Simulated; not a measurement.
# Charge state 0 of H_i (bond centre, by O) in TiO2 (Pbcn)

Wanted: the geometry of H_i (bond centre, by O) at charge 0 in TiO2 (Pbcn), and the states that it brings. We take a cell of 96 host atoms with 1 H put in.

Calculated with an electronic-structure code; plane-wave PAW DFT, r2SCAN; relaxation and single points of a defect supercell.

**1. The structure**

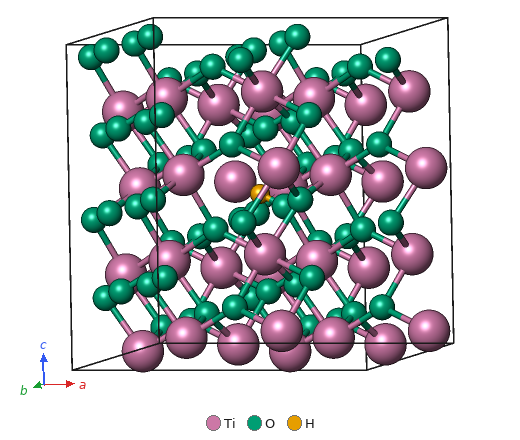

The starting structure, seen slightly off an axis (titanium pink, oxygen teal, hydrogen orange). Bonds to atoms that aren't drawn are left out.

The cell holds 97 atoms: 32 Ti, 64 O and 1 H. Its edges and angles: a = 9.092 Å, b = 11.028 Å, c = 9.789 Å, α = 90.0°, β = 90.0°, γ = 90.0°. It derives from TiO2 (space group Pbcn). Nearest the centre at fractional (0.318, 0.611, 0.583): H97 at 0.00 Å, Ti39 at 0.93 Å, O47 at 0.94 Å, O36 at 2.23 Å, O45 at 2.25 Å, O41 at 2.26 Å, O46 at 2.30 Å, Ti76 at 2.64 Å.

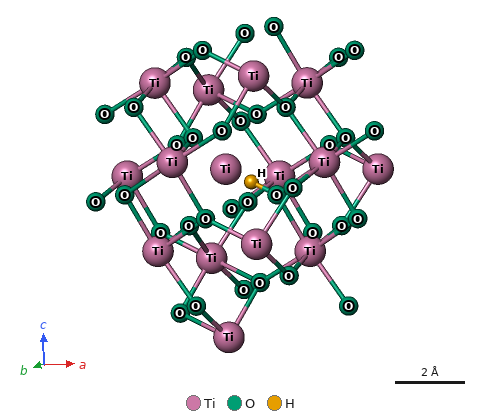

The atoms within 5 Å of the centre.

Known beforehand: the electronic dielectric constant, (8.12, 6.56, 7.66), and the static one, (96.87, 32.60, 88.33), computed on the host (DFPT, PBEsol, on the r2SCAN cell), and a cell off the functional's own equilibrium shifts the ionic part.

The cell's shortest repeat is 9.1 Å.

Spin is on, and the cell's moment is fixed at 1 μB.

**2. Relaxing the atoms, r2SCAN**

Each atom starts 0.05 Å or so off its site in a random direction. Forces are taken at one point at (¼, ¼, ¼). The electron count is odd, so at least one spin is unpaired; this run locks the moment at 1 μB.

Contents of q0_M1.relax/input.yaml:

```yaml
crystal:
  lattice:
    - [9.09219236, 0.0, 0.0]
    - [0.0, 11.02767219, 0.0]
    - [0.0, 0.0, 9.78926936]
  atoms:
    - { symbol: Ti, position: [0.25, 0.33790918, 0.375] }
    - { symbol: Ti, position: [0.0, 0.41209082, 0.125] }
[... 3 atom lines left out ...]
    - { symbol: O, position: [0.11443544, 0.44091944, 0.45958336] }
    - { symbol: O, position: [0.38556456, 0.44091944, 0.29041664] }
[... 5 atom lines left out ...]
    - { symbol: Ti, position: [0.25, 0.33790918, 0.875] }
    - { symbol: Ti, position: [0.0, 0.41209082, 0.625] }
[... 2 atom lines left out ...]
    - { symbol: O, position: [0.36443544, 0.30908056, 0.54041664] }
    - { symbol: O, position: [0.11443544, 0.44091944, 0.95958336] }
    - { symbol: O, position: [0.38556456, 0.44091944, 0.79041664] }
    - { symbol: O, position: [0.13556456, 0.30908056, 0.70958336] }
[... 4 atom lines left out ...]
    - { symbol: Ti, position: [0.25, 0.83790918, 0.375] }
[... 1 atom line left out ...]
    - { symbol: Ti, position: [0.25, 0.66209082, 0.125] }
    - { symbol: Ti, position: [0.0, 0.58790918, 0.375] }
[... 1 atom line left out ...]
    - { symbol: O, position: [0.11443544, 0.94091944, 0.45958336] }
    - { symbol: O, position: [0.38556456, 0.94091944, 0.29041664] }
    - { symbol: O, position: [0.13556456, 0.80908056, 0.20958336] }
    - { symbol: O, position: [0.36443544, 0.69091944, 0.29041664] }
    - { symbol: O, position: [0.11443544, 0.55908056, 0.20958336] }
    - { symbol: O, position: [0.38556456, 0.55908056, 0.04041664] }
    - { symbol: O, position: [0.13556456, 0.69091944, 0.45958336] }
    - { symbol: Ti, position: [0.25, 0.83790918, 0.875] }
    - { symbol: Ti, position: [0.0, 0.91209082, 0.625] }
    - { symbol: Ti, position: [0.25, 0.66209082, 0.625] }
    - { symbol: Ti, position: [0.0, 0.58790918, 0.875] }
    - { symbol: O, position: [0.36443544, 0.80908056, 0.54041664] }
[... 1 atom line left out ...]
    - { symbol: O, position: [0.38556456, 0.94091944, 0.79041664] }
    - { symbol: O, position: [0.13556456, 0.80908056, 0.70958336] }
    - { symbol: O, position: [0.36443544, 0.69091944, 0.79041664] }
    - { symbol: O, position: [0.11443544, 0.55908056, 0.70958336] }
    - { symbol: O, position: [0.38556456, 0.55908056, 0.54041664] }
    - { symbol: O, position: [0.13556456, 0.69091944, 0.95958336] }
[... 5 atom lines left out ...]
    - { symbol: O, position: [0.61443544, 0.44091944, 0.45958336] }
[... 7 atom lines left out ...]
    - { symbol: Ti, position: [0.5, 0.41209082, 0.625] }
[... 5 atom lines left out ...]
    - { symbol: O, position: [0.63556456, 0.30908056, 0.70958336] }
[... 7 atom lines left out ...]
    - { symbol: Ti, position: [0.5, 0.58790918, 0.375] }
[... 5 atom lines left out ...]
    - { symbol: O, position: [0.61443544, 0.55908056, 0.20958336] }
[... 1 atom line left out ...]
    - { symbol: O, position: [0.63556456, 0.69091944, 0.45958336] }
[... 1 atom line left out ...]
    - { symbol: Ti, position: [0.5, 0.91209082, 0.625] }
    - { symbol: Ti, position: [0.75, 0.66209082, 0.625] }
    - { symbol: Ti, position: [0.5, 0.58790918, 0.875] }
    - { symbol: O, position: [0.86443544, 0.80908056, 0.54041664] }
[... 2 atom lines left out ...]
    - { symbol: O, position: [0.63556456, 0.80908056, 0.70958336] }
    - { symbol: O, position: [0.86443544, 0.69091944, 0.79041664] }
    - { symbol: O, position: [0.61443544, 0.55908056, 0.70958336] }
    - { symbol: O, position: [0.88556456, 0.55908056, 0.54041664] }
[... 1 atom line left out ...]
    - { symbol: H, position: [0.317863, 0.611321, 0.582838] }
  host:
    repeats: [2, 2, 2]
    atoms:
      - { symbol: Ti, position: [0.5, 0.67581836, 0.75] }
      - { symbol: Ti, position: [0.0, 0.82418164, 0.25] }
      # ... 10 more atoms of the perfect host
basis:
  ecutwfc: 500
  xc_grid: 2
hamiltonian:
  xc: r2scan
  pseudopotentials: { kind: paw, paw: { folder: soft_1 } }
kpoints:
  mp_grid: { grid: [1, 1, 1], shift: [0.25, 0.25, 0.25] }
magnetization:
  spin_polarized: true
  initial_magnetization: 1
  spin_locking: { lock_magnetization: hard }
scf:
  occupations: { method: fixed }
  max_iter: 80
output:
  forces: true
  charged_corrections:
    epsilon: [8.12, 6.56, 7.66]
    static_epsilon: [96.87, 32.6, 88.33]
    defect_position: [0.317863, 0.611321, 0.582838]
relax:
  f_tol: 0.02
  max_steps: 80
  random_displacement: { amplitude: 0.05, seed: 7736 }
checkpoint:
  write: "../q0_M1.relax.run"
  compress: false
  write_wavefunctions: true
  write_every: 100000
```

Launch:

```sh
> dft run input.yaml --threads 4 --pin off --max-ram 15073MiB --backend cpu --events-out ev --progress --plain --runs-dir out
```

Numbers of over 12 decimals in the logs are rounded to 6 here.

What it wrote:

```text
[... repeated set-up lines and file paths are left out, and long positions are rounded to six places ...]
Warning: This run holds its total moment fixed (magnetization.spin_locking.lock_magnetization: hard) and mixes its density by anderson or broyden (scf.mixing.algorithm, typed or taken by auto). [...]
Engine: dft, aarch64-unknown-linux-gnu
Pseudopotentials: kind: paw
Pseudopotential: Ti, paw, valence charge 12, recommended cutoff 500 eV (meta_gga), soft_1/Ti.paw
Pseudopotential: O, paw, valence charge 6, recommended cutoff 500 eV (meta_gga), soft_1/O.paw
Pseudopotential: H, paw, valence charge 1, recommended cutoff 500 eV (meta_gga), soft_1/H.paw
Functional definition: r2SCAN
  parameter k0 = 0.174
  parameter k1 = 0.065
  parameter a1 = 4.9479
  exchange = r2scan_x(k0 = k0, k1 = k1, a1 = a1)
  correlation = r2scan_c
Crystal: 97 atoms, lattice volume = 981.528 Å³
Basis set: ecut = 500 eV, 24899 PW (Γ), exchange–correlation on 144×162×144 points (8 copies of the dense FFT grid, shifted against one another)
Bands: 482, of which v1, the nominal top of the filled ones, is band 385 counted from 1 (384 counted from 0)
Symmetry: 1 space group operations
k-points: 1
Non-local potential: Ti, projectors of the file, l = 0: 3, l = 1: 2, l = 2: 3, l = 3: 1
Non-local potential: O, projectors of the file, l = 0: 2, l = 1: 2, l = 2: 1
Non-local potential: H, projectors of the file, l = 0: 2, l = 1: 1
PAW form: soft (Blöchl's): semilocal exchange-correlation on the pseudo side does not see the compensation charge
PAW frozen core: Ti, regenerated for the run's functional (the file was generated under x = pbe(κ = 0.804, μ = 0.219515), c = pbe(β = 0.066725))
PAW frozen core: O, regenerated for the run's functional (the file was generated under x = pbe(κ = 0.804, μ = 0.219515), c = pbe(β = 0.066725))
PAW one-centre angular grid: Ti, 590 points (default); XC on 160 Gauss nodes
PAW one-centre angular grid: O, 302 points (default); XC on 160 Gauss nodes
PAW one-centre angular grid: H, 302 points (default); XC on 160 Gauss nodes
Initial density: superposition of atomic densities (chi_scale 0.1, normalization cell, long waves kept (reshape's long-wave potential 0.07 eV rms))
Starting moments: Σ|m| = 1 μB on 97 of 97 sites
Initial wavefunctions: pseudopotential atomic-orbital guess
Functional: x = r2scan, c = r2scan; τ floored in thin density (d = 2e-4 eV/Å³)
SCF iter   1: F=—  HF=-116678.418983 eV  |F-HF|=—  |Δ(HF+E_count)|=         —  Δρ=4.50e-2 (↑4.50e-2 ↓4.10e-2)  dr2=7.48e1  dr2_τ=2.88e0  dr2_m=5.29e-1  M=1.000 μB ∫|m|=1.094 μB  β_m=1.20  ethr=3.10e-3  ⟨swp⟩=5.0  Hψ=3180  notcnv=0  defer=126
preconditioner: auto → Resta (q_TF=auto, 2.620 Å⁻¹)  ε∞=7.2  [insulator: Δε(μ)=0.047 eV  Ē_g=10.811 eV  n_scr=286 (ndim 8)  ℏωp=26.8 eV  f_vac=0.000  ε∞_Penn≈7.2]
spin=Collinear: Resta preconditioning applied to the charge; magnetization (m = ρ↑ − ρ↓) channel mixes plain (no charge-response kernel on spin).
SCF iter   2: F=—  HF=-116676.319913 eV  |F-HF|=—  |Δ(HF+E_count)|=    2.10e0  Δρ=2.34e-2 (↑2.30e-2 ↓2.34e-2)  dr2=1.77e1  dr2_τ=3.18e-1  dr2_m=1.67e-2  M=1.000 μB ∫|m|=1.123 μB  β_m=1.20  ethr=3.10e-3  ⟨swp⟩=3.0  Hψ=1786  notcnv=0  defer=179  κ⁻¹=1.0e0(r=1)
SCF iter   3: F=—  HF=-116678.706188 eV  |F-HF|=—  |Δ(HF+E_count)|=    2.39e0  Δρ=1.55e-2 (↑1.55e-2 ↓1.55e-2)  dr2=6.55e0  dr2_τ=1.07e-1  dr2_m=6.84e-3  M=1.000 μB ∫|m|=1.283 μB  β_m=1.20  ethr=2.31e-3  ⟨swp⟩=2.5  Hψ=1123  notcnv=0  defer=181  κ⁻¹=5.6e-2(r=2)
SCF iter   4: F=—  HF=-116679.735207 eV  |F-HF|=—  |Δ(HF+E_count)|=    1.03e0  Δρ=8.47e-3 (↑8.47e-3 ↓7.96e-3)  dr2=1.89e0  dr2_τ=3.02e-2  dr2_m=1.20e-2  M=1.000 μB ∫|m|=1.291 μB  β_m=1.20  ethr=8.51e-4  ⟨swp⟩=2.5  Hψ=1659  notcnv=0  defer=182  κ⁻¹=1.8e-2(r=3)
SCF iter   5: F=—  HF=-116679.933445 eV  |F-HF|=—  |Δ(HF+E_count)|=   1.98e-1  Δρ=3.87e-3 (↑3.87e-3 ↓3.61e-3)  dr2=2.97e-1  dr2_τ=6.84e-3  dr2_m=1.34e-2  M=1.000 μB ∫|m|=1.232 μB  β_m=1.20  ethr=2.46e-4  ⟨swp⟩=3.5  Hψ=1693  notcnv=0  defer=187  κ⁻¹=6.8e-3(r=4)
SCF iter   6: F=—  HF=-116680.007855 eV  |F-HF|=—  |Δ(HF+E_count)|=   7.44e-2  Δρ=2.69e-3 (↑2.69e-3 ↓2.38e-3)  dr2=1.25e-1  dr2_τ=2.36e-3  dr2_m=9.83e-4  M=1.000 μB ∫|m|=1.205 μB  β_m=1.20  ethr=3.86e-5  ⟨swp⟩=2.5  Hψ=1674  notcnv=0  defer=186  κ⁻¹=1.2e-3(r=5)
SCF iter   7: F=—  HF=-116680.057441 eV  |F-HF|=—  |Δ(HF+E_count)|=   4.96e-2  Δρ=1.96e-3 (↑1.96e-3 ↓1.49e-3)  dr2=5.70e-2  dr2_τ=9.54e-4  dr2_m=1.83e-3  M=1.000 μB ∫|m|=1.178 μB  β_m=1.20  ethr=1.62e-5  ⟨swp⟩=4.0  Hψ=1556  notcnv=0  defer=191  κ⁻¹=5.0e-4(r=6)
SCF iter   8: F=—  HF=-116680.086704 eV  |F-HF|=—  |Δ(HF+E_count)|=   2.93e-2  Δρ=1.45e-3 (↑1.45e-3 ↓1.02e-3)  dr2=2.76e-2  dr2_τ=3.60e-4  dr2_m=8.63e-4  M=1.000 μB ∫|m|=1.165 μB  β_m=1.20  ethr=7.42e-6  ⟨swp⟩=4.0  Hψ=1556  notcnv=0  defer=191  κ⁻¹=9.8e-5(r=7)
SCF iter   9: F=—  HF=-116680.100828 eV  |F-HF|=—  |Δ(HF+E_count)|=   1.41e-2  Δρ=1.03e-3 (↑1.03e-3 ↓7.76e-4)  dr2=1.24e-2  dr2_τ=1.71e-4  dr2_m=2.63e-4  M=1.000 μB ∫|m|=1.152 μB  β_m=1.20  ethr=3.59e-6  ⟨swp⟩=4.0  Hψ=1750  notcnv=0  defer=191  κ⁻¹=2.4e-5(r=8)
SCF iter  10: F=—  HF=-116680.109224 eV  |F-HF|=—  |Δ(HF+E_count)|=   8.40e-3  Δρ=6.58e-4 (↑6.58e-4 ↓5.02e-4)  dr2=5.12e-3  dr2_τ=6.26e-5  dr2_m=1.03e-4  M=1.000 μB ∫|m|=1.143 μB  β_m=1.20  ethr=1.62e-6  ⟨swp⟩=3.5  Hψ=1937  notcnv=0  defer=185  κ⁻¹=9.3e-5(r=8)
SCF iter  11: F=—  HF=-116680.115592 eV  |F-HF|=—  |Δ(HF+E_count)|=   6.37e-3  Δρ=4.24e-4 (↑4.24e-4 ↓2.73e-4)  dr2=2.43e-3  dr2_τ=2.97e-5  dr2_m=1.08e-4  M=1.000 μB ∫|m|=1.138 μB  β_m=1.20  ethr=6.66e-7  ⟨swp⟩=2.5  Hψ=1840  notcnv=0  defer=191  κ⁻¹=9.6e-5(r=8)
SCF iter  12: F=—  HF=-116680.116804 eV  |F-HF|=—  |Δ(HF+E_count)|=   1.21e-3  Δρ=2.37e-4 (↑2.37e-4 ↓1.83e-4)  dr2=7.46e-4  dr2_τ=1.11e-5  dr2_m=2.25e-5  M=1.000 μB ∫|m|=1.137 μB  β_m=1.20  ethr=3.16e-7  ⟨swp⟩=3.0  Hψ=1895  notcnv=0  defer=191  κ⁻¹=1.2e-4(r=8)
SCF iter  13: F=—  HF=-116680.117380 eV  |F-HF|=—  |Δ(HF+E_count)|=   5.75e-4  Δρ=1.16e-4 (↑1.16e-4 ↓9.29e-5)  dr2=2.01e-4  dr2_τ=3.85e-6  dr2_m=4.10e-6  M=1.000 μB ∫|m|=1.136 μB  β_m=1.20  ethr=9.70e-8  ⟨swp⟩=3.0  Hψ=2070  notcnv=0  defer=191  κ⁻¹=5.1e-4(r=8)
SCF iter  14: F=—  HF=-116680.117519 eV  |F-HF|=—  |Δ(HF+E_count)|=   1.40e-4  Δρ=5.44e-5 (↑5.44e-5 ↓4.83e-5)  dr2=4.61e-5  dr2_τ=1.26e-6  dr2_m=8.81e-7  M=1.000 μB ∫|m|=1.136 μB  β_m=1.20  ethr=2.61e-8  ⟨swp⟩=3.0  Hψ=1941  notcnv=0  defer=191  κ⁻¹=3.0e-4(r=8)
[...]
relax step  12: F+E_penalty+E_count = -116696.87441663 eV  Δ(F+E_penalty+E_count) = -1.852e-3 eV  max|allowed force component| = 3.133e-1 eV/Å  Δτ_max = 0.0607 Å  (10 SCF iters, dr2 threshold 4.82e-6 eV, accepted)
relax step  13: F+E_penalty+E_count = -116696.88728373 eV  Δ(F+E_penalty+E_count) = -1.287e-2 eV  max|allowed force component| = 5.900e-2 eV/Å  Δτ_max = 0.0325 Å  (7 SCF iters, dr2 threshold 1.63e-5 eV, accepted)
relax step  14: F+E_penalty+E_count = -116696.88778294 eV  Δ(F+E_penalty+E_count) = -4.992e-4 eV  max|allowed force component| = 2.488e-2 eV/Å  Δτ_max = 0.0044 Å  (10 SCF iters, accepted)
SCF iter   1: F=—  HF=-116696.886071 eV  |F-HF|=—  |Δ(HF+E_count)|=         —  Δρ=3.76e-5 (↑3.76e-5 ↓3.62e-5)  dr2=3.34e-5  dr2_τ=9.42e-5  dr2_m=5.88e-7  M=1.000 μB ∫|m|=1.291 μB  β_m=1.20  ethr=3.96e-8  ⟨swp⟩=5.0  Hψ=1931  notcnv=0  defer=150
SCF iter   2: F=—  HF=-116696.887930 eV  |F-HF|=—  |Δ(HF+E_count)|=   1.86e-3  Δρ=2.62e-5 (↑2.62e-5 ↓2.48e-5)  dr2=1.52e-5  dr2_τ=3.09e-7  dr2_m=1.00e-7  M=1.000 μB ∫|m|=1.291 μB  β_m=1.20  ethr=4.34e-9  ⟨swp⟩=2.0  Hψ=1796  notcnv=0  defer=150  κ⁻¹=1.0e0(r=1)
SCF iter   3: F=—  HF=-116696.887929 eV  |F-HF|=—  |Δ(HF+E_count)|=   6.25e-7  Δρ=1.58e-5 (↑1.54e-5 ↓1.58e-5)  dr2=5.27e-6  dr2_τ=1.15e-7  dr2_m=2.42e-8  M=1.000 μB ∫|m|=1.291 μB  β_m=1.20  ethr=1.98e-9  ⟨swp⟩=2.5  Hψ=1429  notcnv=0  defer=150  κ⁻¹=3.8e-2(r=2)
SCF iter   4: F=—  HF=-116696.887929 eV  |F-HF|=—  |Δ(HF+E_count)|=   5.35e-7  Δρ=8.26e-6 (↑8.26e-6 ↓7.01e-6)  dr2=1.72e-6  dr2_τ=3.05e-8  dr2_m=3.87e-8  M=1.000 μB ∫|m|=1.291 μB  β_m=1.20  ethr=6.86e-10  ⟨swp⟩=2.5  Hψ=1696  notcnv=0  defer=150  κ⁻¹=4.5e-3(r=3)
SCF iter   5: F=—  HF=-116696.887929 eV  |F-HF|=—  |Δ(HF+E_count)|=   1.86e-8  Δρ=4.81e-6 (↑4.71e-6 ↓4.81e-6)  dr2=5.67e-7  dr2_τ=1.23e-8  dr2_m=1.62e-8  M=1.000 μB ∫|m|=1.291 μB  β_m=1.20  ethr=2.24e-10  ⟨swp⟩=2.0  Hψ=1522  notcnv=0  defer=150  κ⁻¹=4.2e-3(r=4)
SCF iter   6: F=—  HF=-116696.887930 eV  |F-HF|=—  |Δ(HF+E_count)|=   7.88e-8  Δρ=3.42e-6 (↑3.42e-6 ↓1.72e-6)  dr2=2.53e-7  dr2_τ=4.39e-9  dr2_m=1.89e-8  M=1.000 μB ∫|m|=1.291 μB  β_m=1.20  ethr=7.38e-11  ⟨swp⟩=2.5  Hψ=1524  notcnv=0  defer=150  κ⁻¹=3.4e-4(r=5)
SCF iter   7: F=-116696.887930 eV  HF=-116696.887930 eV  |F-HF|=4.51e-9  |Δ(HF+E_count)|=   3.75e-9  Δρ=1.25e-6 (↑1.25e-6 ↓1.22e-6)  dr2=3.39e-8  dr2_τ=8.33e-10  dr2_m=5.85e-10  M=1.000 μB ∫|m|=1.291 μB  ethr=1.30e-11  ⟨swp⟩=2.5  Hψ=3213  notcnv=0
SCF 15 converged in 7 iterations: F = -116696.887930 eV  dr2 = 3.39e-8
relax step  15: F+E_penalty+E_count = -116696.88792954 eV  Δ(F+E_penalty+E_count) = -1.466e-4 eV  max|allowed force component| = 1.313e-2 eV/Å  Δτ_max = 0.0011 Å  (7 SCF iters, accepted)
NSCF: frozen V_eff on 1 k-points
the band table was solved once a step of the walk had ended and its energy, with any forces and stress, was formed, with the checks that follow a solve (3494 applications of the Hamiltonian). They found nothing against the state; [...]
iter 1 solved again at ethr=4.41e-12 eV; its pass at ethr=3.10e-3 eV (dr2=3.39e-8 eV) is discarded
SCF iter   1: F=—  HF=-116696.887930 eV  |F-HF|=—  |Δ(HF+E_count)|=         —  Δρ=1.25e-6 (↑1.25e-6 ↓1.22e-6)  dr2=3.39e-8  dr2_τ=8.32e-10  dr2_m=5.86e-10  M=1.000 μB ∫|m|=1.291 μB  β_m=1.20  ethr=4.41e-12  ⟨swp⟩=3.0  Hψ=3445  notcnv=0
SCF iter   2: F=-116696.887930 eV  HF=-116696.887930 eV  |F-HF|=2.81e-9  |Δ(HF+E_count)|=   4.54e-9  Δρ=9.07e-7 (↑9.07e-7 ↓8.98e-7)  dr2=2.08e-8  dr2_τ=4.27e-10  dr2_m=3.30e-11  M=1.000 μB ∫|m|=1.291 μB  ethr=4.41e-12  ⟨swp⟩=2.0  Hψ=1735  notcnv=0
SCF 16 converged in 2 iterations: F = -116696.887930 eV  dr2 = 2.08e-8
NSCF: frozen V_eff on 1 k-points
the band table was solved once a step of the walk had ended and its energy, with any forces and stress, was formed, with the checks that follow a solve (2681 applications of the Hamiltonian). They found nothing against the state; [...]
SCF converged after 2 iterations
Stability not checked: this state was not tested for a lower state beside it, because the mixer in use, unlike msr1, does not test its closes by its own steps (another_mixer; see scf.mixing.algorithm and scf.lower_state_search)
Magnetization: 1.0000 μB (385.0000 up, 384.0000 down)
Absolute magnetization: 1.2874 μB (∫|ρ↑−ρ↓|, with the PAW one-centre terms)
Spin contamination: 0.0042 ħ² per cell (⟨S²⟩ above its minimum at these occupations)
Per-site moments (μB) at R_I (Å): [(0.00262369, 0.770984), (0.00264222, 0.767968), (0.00247311, 0.767633), [... 94 left out ...]
Free energy (F): -116696.887930 eV
Harris-Foulkes:  -116696.887930 eV  (|F-HF|=2.81e-9)
Internal energy: -116696.887930 eV  (E = F + TS)
E sigma→0 (E₀):  -116696.887930 eV
Fermi energy:    11.577002 (↑ 11.577002, ↓ 8.479716) eV
--- Per-component energies (eV) ---
  E_band       = -6815.698924
  E_kinetic    = 19826.740289
  E_local      = -49468.048139  (includes V_loc(G=0)·N_el)
  E_nonlocal   = 5096.732561
  E_hartree    = 18612.960175
  E_xc         = -8200.916708
  E_vxc        = -11783.370539  (∫ρ·V_xc dr)
  E_paw        = -44075.074155  (= ΣΔE_a)
  E_vpaw       = -8467.107740  (= ΣTr[D̂ρ^β])
  E_aug_tail   = 0.016554  (compensation charges beyond the density's cutoff)
  E_vtau       = 753.418458  (kinetic-family band-sum trace: ∫τ·v_τ [+ j·A + Jᵃ·Aᵃ] dr)
  E_ewald      = -58479.143670
  E_core_change = -10.154836  (= ΣΔE_core)
  E_smearing   = -0.000000  (= −TS)
  E_closure    = 0.000000  (closes the sum)
  Σ components = -116696.887930   (vs F -116696.887930, Δ=0.00e0)
--- Forces (eV/Å), atoms counted from 1 ---
  atom   1  Ti    -0.00759617     0.00390264     0.00117678
  atom   2  Ti    -0.00331002     0.00762928     0.00243719
  [... 16 atoms left out ...]
  atom  19  O      0.00164161     0.00197172    -0.00212789
  [... 16 atoms left out ...]
  atom  36  O      0.00389189     0.00237767     0.00161209
  [... 2 atoms left out ...]
  atom  39  Ti     0.00223484     0.00728762     0.00164803
  [... 1 atom left out ...]
  atom  41  O     -0.00222950    -0.00379260     0.00100010
  [... 3 atoms left out ...]
  atom  45  O     -0.00077832     0.00045636     0.00176148
  atom  46  O     -0.00038396    -0.00024918     0.00345295
  atom  47  O     -0.00271955     0.00045246    -0.00042672
  [... 14 atoms left out ...]
  atom  62  Ti    -0.00506430    -0.00875636    -0.00145078
  [... 13 atoms left out ...]
  atom  76  Ti     0.00067399     0.00162151     0.00926793
  [... 20 atoms left out ...]
  atom  97  H      0.00142163    -0.00065316     0.00478725
  max |Σ_I F_I| component: 5.32e-3 eV/Å
--- Band table (eV) ---
  k-point 0 ↑: bands = ["-49.9801", "-49.9704", "-49.9662", "-49.9651", [... 474 left out ...] "13.6949", "13.7141", "14.2437", "14.3187"]
  k-point 0 ↓: bands = ["-49.9646", "-49.9599", "-49.9555", "-49.9523", [... 474 left out ...] "13.7527", "13.8278", "14.2619", "14.3356"]
--- Relaxed structure (15 steps of the walk, 15 accepted, 0 SCFs on fresh bases) ---
  F+E_penalty+E_count = -116696.88792954 eV   max|allowed force component| = 1.313e-2 eV/Å
  atoms:
    - { symbol: Ti, position: [0.249190, 0.337688, 0.374347] }
    - { symbol: Ti, position: [-0.000110, 0.411738, 0.126263] }
    [... 16 atoms left out ...]
    - { symbol: O, position: [0.385245, 0.439295, 0.789460] }
    [... 16 atoms left out ...]
    - { symbol: O, position: [0.132373, 0.690622, 0.457459] }
    [... 2 atoms left out ...]
    - { symbol: Ti, position: [0.229480, 0.676049, 0.632685] }
    [... 1 atom left out ...]
    - { symbol: O, position: [0.360726, 0.811201, 0.541374] }
    [... 3 atoms left out ...]
    - { symbol: O, position: [0.364485, 0.689530, 0.790788] }
    - { symbol: O, position: [0.109779, 0.558488, 0.710598] }
    - { symbol: O, position: [0.391674, 0.568099, 0.547164] }
    [... 14 atoms left out ...]
    - { symbol: Ti, position: [0.501873, 0.405104, 0.626999] }
    [... 13 atoms left out ...]
    - { symbol: Ti, position: [0.505598, 0.587522, 0.362093] }
    [... 20 atoms left out ...]
    - { symbol: H, position: [0.467526, 0.611612, 0.599164] }
```

It took 27 min on 4 threads of Arm Neoverse V2, shared host; peak memory 6.9 GiB.

(Continued in part 2 of 2.)

[Logs are printed without paths, hosts, clocks, repeated set-up lines and the standing remarks that a program may print on its own settings, such as how far it seeks lower states.]

[Hosts, paths, dates, database ids (printed as entryN), source tags and the programs' standing remarks are cut or masked in the printed files.]

[A defect's name tells the site on which it was built; relaxed atoms can leave that site.]

[For some hosts the program warned that the k-mesh of the response run may be too coarse for force constants and the static dielectric constant; such warnings are not shown here.]
